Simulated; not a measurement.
Single-point calculation, with input and output: C$_{3}$H$_{9}$ITi

C$_{3}$H$_{9}$ITi, computed with RKS PBE-D4/def2-SVP.

The geometry comes from this level: PBE-D4/def2-SVP.

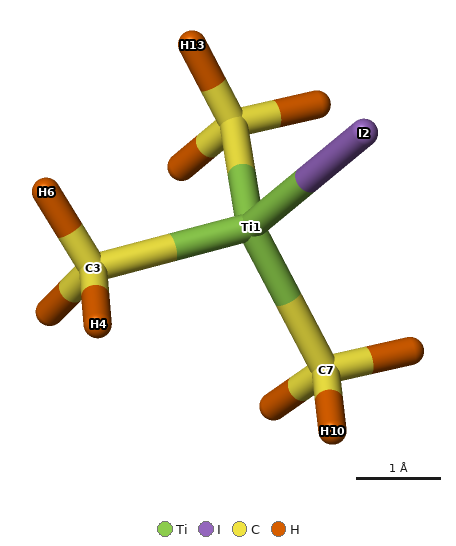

**Figure 1.** The structure (stick view, seen at a tilt; atoms are numbered from 1 in the order of the input). Sticks mark near contacts. Bond lengths as drawn: C–H 1.11 Å, C–Ti 2.05 Å and I–Ti 2.59 Å.

Input file:
```yaml
crystal:
  periodic: [false, false, false]
  atoms:
    - {symbol: Ti, position_ang: [0.002719, 0.003299, 0.552186]}
    - {symbol: I, position_ang: [0.013191, 0.017766, 3.146421]}
    - {symbol: C, position_ang: [1.909047, 0.006842, -0.209233]}
    - {symbol: H, position_ang: [2.469305, 0.889961, 0.167095]}
    - {symbol: H, position_ang: [1.843726, 0.052836, -1.319289]}
    - {symbol: H, position_ang: [2.438570, -0.922447, 0.093459]}
    - {symbol: C, position_ang: [-0.963570, 1.647955, -0.206148]}
    - {symbol: H, position_ang: [-2.018576, 1.664935, 0.143154]}
    - {symbol: H, position_ang: [-0.940319, 1.586751, -1.317191]}
    - {symbol: H, position_ang: [-0.450027, 2.576337, 0.125580]}
    - {symbol: C, position_ang: [-0.948083, -1.658257, -0.188285]}
    - {symbol: H, position_ang: [-2.014392, -1.656918, 0.125534]}
    - {symbol: H, position_ang: [-0.454234, -2.580946, 0.186002]}
    - {symbol: H, position_ang: [-0.887358, -1.628114, -1.299275]}
basis:
  gaussian: {orbitals: def2-SVP, initial_orbitals: start.molden}
hamiltonian: {xc: pbe, dispersion: d4}
output: {orbitals: {seedname: orbitals}}
```

Hardware: 4 threads of Intel Xeon @ 2.50GHz, 180 GiB of memory available, shared host.

Launched with:
```bash
dft run in.yaml --threads 4 --pin off --events-out ev --progress --plain --max-ram 4787MiB
```

Output:
```
Functional definition: PBE
  name "PBE"
  cite "Perdew, Burke & Ernzerhof, Phys. Rev. Lett. 77, 3865 (1996) doi:10.1103/PhysRevLett.77.3865"
  parent pbe
  parameter kappa = 0.804
  parameter beta = 0.06672455060314922
  exchange = pbe_x(kappa = kappa, mu = beta*pi^2/3)
  correlation = pbe_c(beta = beta)
1692 factors; their error is unknown
mean field evaluation 1: about -34458.8791 eV, gradient 1.8e-1 eV
mean field evaluation 2: about -34458.8375 eV, gradient 6.2e-5 eV
mean field evaluation 4: about -34323.4105 eV, gradient 1.8e2 eV
mean field evaluation 8: about -34458.6655 eV, gradient 9.0e0 eV
mean field evaluation 16: about -34458.8375 eV, gradient 1.4e-2 eV
mean field -34458.83745426 eV, -1266.3389194050 hartree, gradient 6.2e-5 eV, S^2 0.000000; 1 other end points of the search recorded, 0 dependent functions left out
reference -34458.83751164 eV, -1266.3389215139 hartree; 37, 37 occupied and 107, 107 virtual orbitals, 1692 factors
Total energy: -34459.17326208 eV, -1266.3512601149 hartree
```

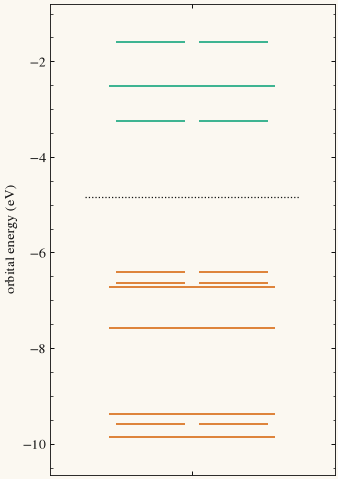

**Figure 2.** Orbital energies near the frontier; the dotted line parts filled from empty levels, and levels within 0.02 eV of each other stand side by side. Highest filled −6.41 eV, lowest empty −3.26 eV, 3.15 eV apart.

Results in brief:

| quantity | value |
| --- | --- |
| outcome | converged |
| total energy | −34459.1733 eV |
| mean-field energy | −34458.8375 eV |
| dispersion energy | −0.3358 eV |
| SCF solution under orbital rotations | stable |
| HOMO | −6.41 eV |
| LUMO | −3.26 eV |
| wall time | 3.7 s (CPU time 13 s) |
| peak memory | 0.23 GiB |
